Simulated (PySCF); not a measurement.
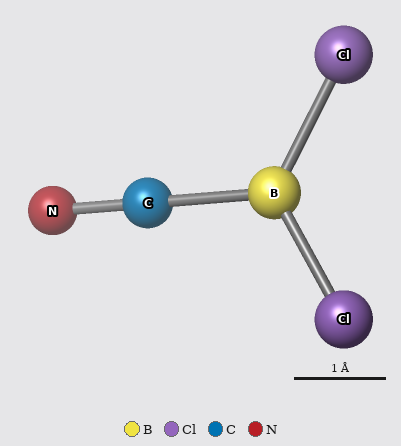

Figure 1. The input geometry (ball-and-stick view, seen at a tilt). Bond lengths as drawn: B–C 1.53 Å, B–Cl 1.71 Å and C–N 1.15 Å.

## Property calculation, with input and output: CBCl$_{2}$N

- system: CBCl$_{2}$N (BCl2(CN)), SMILES N#CB(Cl)Cl
- method: BP86/cc-pVTZ, RKS (PySCF 2.14.0)

The geometry comes from this level: GFN2-xTB.

Input (calc.py):
```python
import numpy
from pyscf import gto, scf, dft, lo

mol = gto.M(
    atom=[
    ('B', (0.253340, 0.438150, 0.006010)),
    ('Cl', (1.963610, 0.419120, 0.054330)),
    ('Cl', (-0.620890, 1.910200, -0.020890)),
    ('C', (-0.511540, -0.887200, -0.013590)),
    ('N', (-1.084520, -1.880260, -0.025860)),
],
    max_memory=40,
    basis='cc-pvtz',
    verbose=4,
)

mf = dft.RKS(mol)
mf.xc = 'bp86'
mf.grids.level = 4
mf.direct_scf_tol = 1e-10
mf.max_cycle = 60
mf.conv_tol = 1e-08
mf.kernel()

e_tot = mf.e_tot
print('E(%s) = %.9f' % ('BP86', e_tot))
mf.analyze()
quad = mf.quad_moment()
occ = mf.mo_coeff[:, mf.mo_occ > 0]
iaos = lo.vec_lowdin(lo.iao.iao(mol, occ), mf.get_ovlp())
c = iaos.T @ mf.get_ovlp() @ occ
pop_iao, q_iao = scf.hf.mulliken_pop(lo.iao.reference_mol(mol), (c * mf.mo_occ[mf.mo_occ > 0]) @ c.T, numpy.eye(c.shape[0]), verbose=0)
print('IAO charges', numpy.round(q_iao, 4))
```

Run on 1 thread of Arm Neoverse V1, 24 GiB of memory available, shared host.

Run as:
```bash
OMP_NUM_THREADS=1 python calc.py
```

The program's output:
```
PySCF version 2.14.0

[INPUT] num. atoms = 5
[INPUT] num. electrons = 52
[INPUT] charge = 0
[INPUT] spin (= nelec alpha-beta = 2S) = 0
[INPUT] symmetry False subgroup None
[INPUT] Mole.unit = angstrom
[INPUT] Symbol           X                Y                Z      unit          X                Y                Z       unit  Magmom
[INPUT]  1 B      0.253340000000   0.438150000000   0.006010000000 AA    0.478743216397   0.827983501478   0.011357254009 Bohr   0.0
[INPUT]  2 Cl     1.963610000000   0.419120000000   0.054330000000 AA    3.710685115457   0.792022013328   0.102668820348 Bohr   0.0
[INPUT]  3 Cl    -0.620890000000   1.910200000000  -0.020890000000 AA   -1.173312053481   3.609754843144  -0.039476378742 Bohr   0.0
[INPUT]  4 C     -0.511540000000  -0.887200000000  -0.013590000000 AA   -0.966670501760  -1.676565017714  -0.025681378033 Bohr   0.0
[INPUT]  5 N     -1.084520000000  -1.880260000000  -0.025860000000 AA   -2.049445776613  -3.553176442975  -0.048868317581 Bohr   0.0

nuclear repulsion = 212.011978063237
number of shells = 45
number of NR pGTOs = 244
number of NR cGTOs = 158
basis = cc-pvtz
ecp = {}

******** <class 'pyscf.dft.rks.RKS'> ********
method = RKS
initial guess = minao
damping factor = 0
level_shift factor = 0
DIIS = <class 'pyscf.scf.diis.CDIIS'>
diis_start_cycle = 1
diis_space = 8
diis_damp = 0
SCF conv_tol = 1e-08
SCF conv_tol_grad = None
SCF max_cycles = 60
direct_scf = True
direct_scf_tol = 1e-10
XC library pyscf.dft.libxc version 7.0.0
    S. Lehtola, C. Steigemann, M. J.T. Oliveira, and M. A.L. Marques.,  SoftwareX 7, 1–5 (2018)
XC functionals = bp86
    A. D. Becke.,  Phys. Rev. A 38, 3098 (1988)
    J. P. Perdew.,  Phys. Rev. B 33, 8822 (1986)
radial grids:
    Treutler-Ahlrichs [JCP 102, 346 (1995); DOI:10.1063/1.469408] (M4) radial grids

becke partition: Becke, JCP 88, 2547 (1988); DOI:10.1063/1.454033
pruning grids: <function nwchem_prune>
grids dens level: 4
symmetrized grids: False
atomic radii adjust function: <function treutler_atomic_radii_adjust>
small_rho_cutoff = 0
Set gradient conv threshold to 0.0001
Initial guess from minao.
tot grids = 141968
init E= -1038.91647182251
  HOMO = -0.335293319642454  LUMO = -0.154977309214546  gap/eV = 4.90665
cycle= 1 E= -1038.30376580441  delta_E= 0.613  |g|= 0.367  |ddm|=    2
  HOMO = -0.243455143602468  LUMO = -0.137823567810658  gap/eV = 2.87438
cycle= 2 E= -1038.10756634425  delta_E= 0.196  |g|= 0.963  |ddm|= 0.708
  HOMO = -0.294466241149604  LUMO = -0.133611684158547  gap/eV = 4.37708
cycle= 3 E= -1038.32489010955  delta_E= -0.217  |g|= 0.232  |ddm|= 0.538
  HOMO = -0.310386866262087  LUMO = -0.143609804570833  gap/eV = 4.53824
cycle= 4 E= -1038.33679000882  delta_E= -0.0119  |g|= 0.0388  |ddm|= 0.133
  HOMO = -0.311088518933636  LUMO = -0.146417732379875  gap/eV = 4.48092
cycle= 5 E= -1038.33699538018  delta_E= -0.000205  |g|= 0.0218  |ddm|= 0.0295
  HOMO = -0.310272323516882  LUMO = -0.144476120952596  gap/eV = 4.51154
cycle= 6 E= -1038.33712436994  delta_E= -0.000129  |g|= 0.00347  |ddm|= 0.0147
  HOMO = -0.309991239050406  LUMO = -0.144527736145088  gap/eV = 4.50249
cycle= 7 E= -1038.33712757521  delta_E= -3.21e-06  |g|= 0.00128  |ddm|= 0.00332
  HOMO = -0.310038407988236  LUMO = -0.1444904936466  gap/eV = 4.50479
cycle= 8 E= -1038.33712796312  delta_E= -3.88e-07  |g|= 0.000225  |ddm|= 0.000907
  HOMO = -0.31004626855158  LUMO = -0.144510617883814  gap/eV = 4.50445
cycle= 9 E= -1038.33712799518  delta_E= -3.21e-08  |g|= 5.22e-05  |ddm|= 0.000168
  HOMO = -0.310047455273291  LUMO = -0.14450997191109  gap/eV = 4.50450
cycle= 10 E= -1038.33712799618  delta_E= -9.94e-10  |g|= 1.08e-05  |ddm|= 3.72e-05
  HOMO = -0.310047442150194  LUMO = -0.144508652583628  gap/eV = 4.50454
```

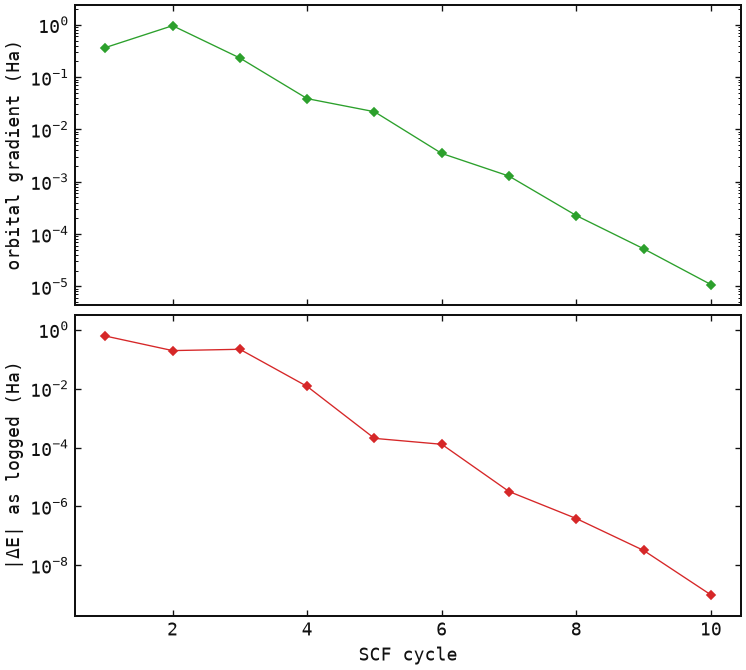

Figure 2. Convergence of the self-consistent field: orbital gradient and size of the energy change against the SCF cycle. The residual comes down, with one marked jump up, by a factor of about 2.5, at step 2.

```
Extra cycle  E= -1038.33712799633  delta_E= -1.5e-10  |g|= 1.26e-05  |ddm|= 1.59e-05
converged SCF energy = -1038.33712799633
E(BP86) = -1038.337127996
**** SCF Summaries ****
Total Energy =                       -1038.337127996325307
Nuclear Repulsion Energy =             212.011978063236711
One-electron Energy =                -1850.142597669736688
Two-electron Energy =                  599.793491610174669
Two-electron Coulomb Energy =          672.714861818202166
DFT Exchange-Correlation Energy =      -72.921370208027525
HOMO-LUMO gap [eV] =                     4.504539904179375
**** MO energy ****
MO #1   energy= -100.799727633796  occ= 2
MO #2   energy= -100.799556584115  occ= 2
MO #3   energy= -14.0304063446397  occ= 2
MO #4   energy= -9.94476305550422  occ= 2
MO #5   energy= -9.23565220005514  occ= 2
MO #6   energy= -9.23545683997744  occ= 2
MO #7   energy= -7.05717311720194  occ= 2
MO #8   energy= -7.05698443509908  occ= 2
MO #9   energy= -7.05289046350171  occ= 2
MO #10  energy= -7.05269388793281  occ= 2
MO #11  energy= -7.04991411720026  occ= 2
MO #12  energy= -7.04972084463432  occ= 2
MO #13  energy= -6.65444977298409  occ= 2
MO #14  energy= -0.857936963546425 occ= 2
MO #15  energy= -0.832502527102516 occ= 2
MO #16  energy= -0.799063717291121 occ= 2
MO #17  energy= -0.566096138363271 occ= 2
MO #18  energy= -0.462294428188736 occ= 2
MO #19  energy= -0.433997699037068 occ= 2
MO #20  energy= -0.389169963623813 occ= 2
MO #21  energy= -0.349324058313952 occ= 2
MO #22  energy= -0.338959665754068 occ= 2
MO #23  energy= -0.337535810413133 occ= 2
MO #24  energy= -0.332826955206071 occ= 2
MO #25  energy= -0.323632476964526 occ= 2
MO #26  energy= -0.310047442150194 occ= 2
MO #27  energy= -0.144508652583628 occ= 0
MO #28  energy= -0.0484476263898355 occ= 0
MO #29  energy= 0.0160843114022381 occ= 0
MO #30  energy= 0.0246187834387944 occ= 0
MO #31  energy= 0.048575149086691  occ= 0
MO #32  energy= 0.09834119374997   occ= 0
MO #33  energy= 0.102874272212461  occ= 0
MO #34  energy= 0.111584620487861  occ= 0
MO #35  energy= 0.132537955398514  occ= 0
MO #36  energy= 0.143148623333598  occ= 0
MO #37  energy= 0.215541798346708  occ= 0
MO #38  energy= 0.236326887078194  occ= 0
MO #39  energy= 0.261275979434489  occ= 0
MO #40  energy= 0.272979388793376  occ= 0
MO #41  energy= 0.27499215885729   occ= 0
MO #42  energy= 0.284658852073466  occ= 0
MO #43  energy= 0.307856106235999  occ= 0
MO #44  energy= 0.309354032828628  occ= 0
MO #45  energy= 0.321139475528726  occ= 0
MO #46  energy= 0.340541909330593  occ= 0
MO #47  energy= 0.353198545979103  occ= 0
MO #48  energy= 0.376123279442503  occ= 0
MO #49  energy= 0.398748424036501  occ= 0
MO #50  energy= 0.401789562828114  occ= 0
MO #51  energy= 0.42348638824696   occ= 0
MO #52  energy= 0.465409678425649  occ= 0
MO #53  energy= 0.505497030748387  occ= 0
MO #54  energy= 0.537274794057395  occ= 0
MO #55  energy= 0.551372170683427  occ= 0
MO #56  energy= 0.552656464766939  occ= 0
MO #57  energy= 0.571372338161152  occ= 0
MO #58  energy= 0.572247677317821  occ= 0
MO #59  energy= 0.623271732122708  occ= 0
MO #60  energy= 0.662944341414095  occ= 0
MO #61  energy= 0.677258808030938  occ= 0
MO #62  energy= 0.703472608738513  occ= 0
MO #63  energy= 0.730273416393544  occ= 0
MO #64  energy= 0.835255826084212  occ= 0
MO #65  energy= 0.842910386069134  occ= 0
MO #66  energy= 0.849121260526885  occ= 0
MO #67  energy= 0.902515804176468  occ= 0
MO #68  energy= 0.91163577221905   occ= 0
MO #69  energy= 0.973891462999118  occ= 0
MO #70  energy= 1.04207920585472   occ= 0
MO #71  energy= 1.0981384469427    occ= 0
MO #72  energy= 1.18100768958217   occ= 0
MO #73  energy= 1.19482039536762   occ= 0
MO #74  energy= 1.2176765355392    occ= 0
MO #75  energy= 1.25910498878903   occ= 0
MO #76  energy= 1.3444239259294    occ= 0
MO #77  energy= 1.34483211592133   occ= 0
MO #78  energy= 1.46594675930126   occ= 0
MO #79  energy= 1.50142429268804   occ= 0
MO #80  energy= 1.52565697324921   occ= 0
MO #81  energy= 1.56644408490012   occ= 0
MO #82  energy= 1.59110530964357   occ= 0
MO #83  energy= 1.65548678800963   occ= 0
MO #84  energy= 1.67585249940891   occ= 0
MO #85  energy= 1.68485904409629   occ= 0
MO #86  energy= 1.71339557465734   occ= 0
MO #87  energy= 1.74051414704085   occ= 0
MO #88  energy= 1.79452164133639   occ= 0
MO #89  energy= 1.80158523486603   occ= 0
MO #90  energy= 1.80759092182826   occ= 0
MO #91  energy= 1.80822794094747   occ= 0
MO #92  energy= 1.8147847789525    occ= 0
MO #93  energy= 1.82177678876879   occ= 0
MO #94  energy= 1.89686513761893   occ= 0
MO #95  energy= 1.90340438930942   occ= 0
MO #96  energy= 1.90874091230187   occ= 0
MO #97  energy= 1.94354620569056   occ= 0
MO #98  energy= 1.95266344870548   occ= 0
MO #99  energy= 1.96114968158125   occ= 0
MO #100 energy= 1.9624088039241    occ= 0
MO #101 energy= 1.96636388777838   occ= 0
MO #102 energy= 1.98653690241945   occ= 0
MO #103 energy= 1.98947466255206   occ= 0
MO #104 energy= 2.03734937142731   occ= 0
MO #105 energy= 2.06860257620576   occ= 0
MO #106 energy= 2.09606082759425   occ= 0
MO #107 energy= 2.11101997887315   occ= 0
MO #108 energy= 2.15217782390025   occ= 0
MO #109 energy= 2.16537620223739   occ= 0
MO #110 energy= 2.17235116964457   occ= 0
MO #111 energy= 2.22093854430773   occ= 0
MO #112 energy= 2.25553654444157   occ= 0
MO #113 energy= 2.28008533875298   occ= 0
MO #114 energy= 2.30061655125311   occ= 0
MO #115 energy= 2.38171210360398   occ= 0
MO #116 energy= 2.4079735796609    occ= 0
MO #117 energy= 2.47660842761958   occ= 0
MO #118 energy= 2.5134147243955    occ= 0
MO #119 energy= 2.54252738853046   occ= 0
MO #120 energy= 2.58994087000703   occ= 0
MO #121 energy= 2.64139445685108   occ= 0
MO #122 energy= 2.66626799057612   occ= 0
MO #123 energy= 2.75858295620072   occ= 0
MO #124 energy= 2.78699124884001   occ= 0
MO #125 energy= 2.83896744027536   occ= 0
MO #126 energy= 2.87743612072958   occ= 0
MO #127 energy= 2.89997445349288   occ= 0
MO #128 energy= 2.90877251570279   occ= 0
MO #129 energy= 2.99945667509999   occ= 0
MO #130 energy= 3.07140183704367   occ= 0
MO #131 energy= 3.10755465468846   occ= 0
MO #132 energy= 3.22826680642492   occ= 0
MO #133 energy= 3.26648948020755   occ= 0
MO #134 energy= 3.292924745102     occ= 0
MO #135 energy= 3.33233832530376   occ= 0
MO #136 energy= 3.42884039841891   occ= 0
MO #137 energy= 3.48306955212808   occ= 0
MO #138 energy= 3.57579667592969   occ= 0
MO #139 energy= 3.61148631889231   occ= 0
MO #140 energy= 3.85221307739376   occ= 0
MO #141 energy= 3.85449957418096   occ= 0
MO #142 energy= 3.93476214801778   occ= 0
MO #143 energy= 4.29358188895767   occ= 0
MO #144 energy= 4.39859328812723   occ= 0
MO #145 energy= 4.41585398148144   occ= 0
MO #146 energy= 4.5288344960265    occ= 0
MO #147 energy= 4.54028849971542   occ= 0
MO #148 energy= 4.90003435059876   occ= 0
MO #149 energy= 4.94560588631833   occ= 0
MO #150 energy= 4.99474677241352   occ= 0
MO #151 energy= 5.40723012859236   occ= 0
MO #152 energy= 5.65390897549864   occ= 0
MO #153 energy= 5.75220896436049   occ= 0
MO #154 energy= 5.75623489566415   occ= 0
MO #155 energy= 5.85836612055948   occ= 0
MO #156 energy= 7.08273692372508   occ= 0
MO #157 energy= 8.49957088126416   occ= 0
MO #158 energy= 15.1952500312091   occ= 0
 ** Mulliken pop on meta-lowdin orthogonal AOs  **
 ** Mulliken pop  **
pop of  0 B 1s            1.99962
pop of  0 B 2s            0.77470
pop of  0 B 3s            0.01162
pop of  0 B 4s            0.00073
pop of  0 B 2px           0.77396
pop of  0 B 2py           0.82434
pop of  0 B 2pz           0.51749
pop of  0 B 3px           0.01456
pop of  0 B 3py           0.01248
pop of  0 B 3pz           0.00354
pop of  0 B 4px           0.00072
pop of  0 B 4py           0.00181
pop of  0 B 4pz           0.00034
pop of  0 B 3dxy          0.00286
pop of  0 B 3dyz          0.00170
pop of  0 B 3dz^2         0.00252
pop of  0 B 3dxz          0.00285
pop of  0 B 3dx2-y2       0.00265
pop of  0 B 4dxy          0.00061
pop of  0 B 4dyz          0.00008
pop of  0 B 4dz^2         0.00010
pop of  0 B 4dxz          0.00009
pop of  0 B 4dx2-y2       0.00066
pop of  0 B 4f-3          0.00041
pop of  0 B 4f-2          0.00014
pop of  0 B 4f-1          0.00114
pop of  0 B 4f+0          0.00111
pop of  0 B 4f+1          0.00129
pop of  0 B 4f+2          0.00009
pop of  0 B 4f+3          0.00207
pop of  1 Cl 1s           1.99999
pop of  1 Cl 2s           1.99960
pop of  1 Cl 3s           1.79781
pop of  1 Cl 4s           0.00501
pop of  1 Cl 5s           0.00035
pop of  1 Cl 2px          1.99990
pop of  1 Cl 2py          1.99992
pop of  1 Cl 2pz          1.99991
pop of  1 Cl 3px          1.44724
pop of  1 Cl 3py          1.92318
pop of  1 Cl 3pz          1.76475
pop of  1 Cl 4px          0.00506
pop of  1 Cl 4py          0.00393
pop of  1 Cl 4pz          0.00186
pop of  1 Cl 5px          0.00028
pop of  1 Cl 5py          0.00005
pop of  1 Cl 5pz          0.00005
pop of  1 Cl 3dxy         0.00211
pop of  1 Cl 3dyz         0.00012
pop of  1 Cl 3dz^2        0.00262
pop of  1 Cl 3dxz         0.00326
pop of  1 Cl 3dx2-y2      0.00818
pop of  1 Cl 4dxy         0.00042
pop of  1 Cl 4dyz         0.00002
pop of  1 Cl 4dz^2        0.00005
pop of  1 Cl 4dxz         0.00010
pop of  1 Cl 4dx2-y2      0.00011
pop of  1 Cl 4f-3         0.00021
pop of  1 Cl 4f-2         0.00002
pop of  1 Cl 4f-1         0.00001
pop of  1 Cl 4f+0         0.00008
pop of  1 Cl 4f+1         0.00031
pop of  1 Cl 4f+2         0.00020
pop of  1 Cl 4f+3         0.00070
pop of  2 Cl 1s           1.99999
pop of  2 Cl 2s           1.99960
pop of  2 Cl 3s           1.79834
pop of  2 Cl 4s           0.00500
pop of  2 Cl 5s           0.00035
pop of  2 Cl 2px          1.99991
pop of  2 Cl 2py          1.99990
pop of  2 Cl 2pz          1.99991
pop of  2 Cl 3px          1.80113
pop of  2 Cl 3py          1.56920
pop of  2 Cl 3pz          1.76550
pop of  2 Cl 4px          0.00436
pop of  2 Cl 4py          0.00460
pop of  2 Cl 4pz          0.00185
pop of  2 Cl 5px          0.00011
pop of  2 Cl 5py          0.00022
pop of  2 Cl 5pz          0.00005
pop of  2 Cl 3dxy         0.00672
pop of  2 Cl 3dyz         0.00243
pop of  2 Cl 3dz^2        0.00262
pop of  2 Cl 3dxz         0.00093
pop of  2 Cl 3dx2-y2      0.00354
pop of  2 Cl 4dxy         0.00015
pop of  2 Cl 4dyz         0.00010
pop of  2 Cl 4dz^2        0.00005
pop of  2 Cl 4dxz         0.00002
pop of  2 Cl 4dx2-y2      0.00037
pop of  2 Cl 4f-3         0.00021
pop of  2 Cl 4f-2         0.00015
pop of  2 Cl 4f-1         0.00023
pop of  2 Cl 4f+0         0.00008
pop of  2 Cl 4f+1         0.00008
pop of  2 Cl 4f+2         0.00006
pop of  2 Cl 4f+3         0.00069
pop of  3 C 1s            1.99986
pop of  3 C 2s            0.98043
pop of  3 C 3s            0.01156
pop of  3 C 4s            0.00023
pop of  3 C 2px           0.96434
pop of  3 C 2py           1.03961
pop of  3 C 2pz           0.94598
pop of  3 C 3px           0.00648
pop of  3 C 3py           0.01125
pop of  3 C 3pz           0.00121
pop of  3 C 4px           0.00051
pop of  3 C 4py           0.00084
pop of  3 C 4pz           0.00004
pop of  3 C 3dxy          0.00219
pop of  3 C 3dyz          0.00046
pop of  3 C 3dz^2         0.00086
pop of  3 C 3dxz          0.00023
pop of  3 C 3dx2-y2       0.00153
pop of  3 C 4dxy          0.00030
pop of  3 C 4dyz          0.00034
pop of  3 C 4dz^2         0.00011
pop of  3 C 4dxz          0.00014
pop of  3 C 4dx2-y2       0.00057
pop of  3 C 4f-3          0.00077
pop of  3 C 4f-2          0.00043
pop of  3 C 4f-1          0.00112
pop of  3 C 4f+0          0.00032
pop of  3 C 4f+1          0.00040
pop of  3 C 4f+2          0.00016
pop of  3 C 4f+3          0.00271
pop of  4 N 1s            1.99989
pop of  4 N 2s            1.56607
pop of  4 N 3s            0.01521
pop of  4 N 4s            0.00020
pop of  4 N 2px           1.17043
pop of  4 N 2py           1.38021
pop of  4 N 2pz           0.97908
pop of  4 N 3px           0.00089
pop of  4 N 3py           0.00184
pop of  4 N 3pz           0.00051
pop of  4 N 4px           0.00028
pop of  4 N 4py           0.00073
pop of  4 N 4pz           0.00003
pop of  4 N 3dxy          0.00682
pop of  4 N 3dyz          0.00167
pop of  4 N 3dz^2         0.00278
pop of  4 N 3dxz          0.00056
pop of  4 N 3dx2-y2       0.00391
pop of  4 N 4dxy          0.00022
pop of  4 N 4dyz          0.00001
pop of  4 N 4dz^2         0.00010
pop of  4 N 4dxz          0.00000
pop of  4 N 4dx2-y2       0.00009
pop of  4 N 4f-3          0.00012
pop of  4 N 4f-2          0.00004
pop of  4 N 4f-1          0.00031
pop of  4 N 4f+0          0.00003
pop of  4 N 4f+1          0.00011
pop of  4 N 4f+2          0.00002
pop of  4 N 4f+3          0.00071
 ** Mulliken atomic charges  **
charge of    0B =      0.04372
charge of    1Cl =      0.03261
charge of    2Cl =      0.03154
charge of    3C =      0.02502
charge of    4N =     -0.13289
Dipole moment(X, Y, Z, Debye):  1.25713,  2.16703,  0.02903
Traceless quadrupole moment (Debye*A):

IAO charges [ 0.0744  0.0304  0.0294  0.0224 -0.1566]
```

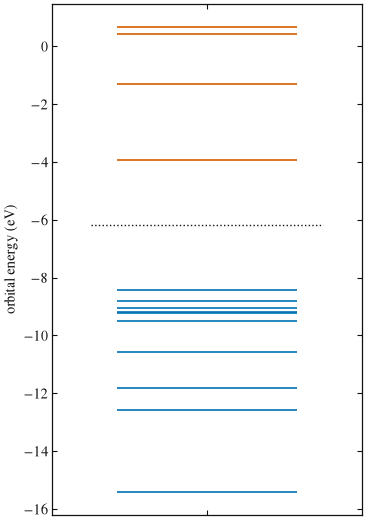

Figure 3. Orbital energies near the frontier; the dotted line parts filled from empty levels, and levels within 0.02 eV of each other stand side by side. Highest filled −8.44 eV, lowest empty −3.93 eV, 4.51 eV apart.

Summary:

```tsv
quantity	value
outcome	converged
total energy	−1038.337128 hartree
basis functions	158
HOMO	−8.44 eV
LUMO	−3.93 eV
dipole moment	2.51 D
wall time	58 s
peak memory	0.13 GiB
```
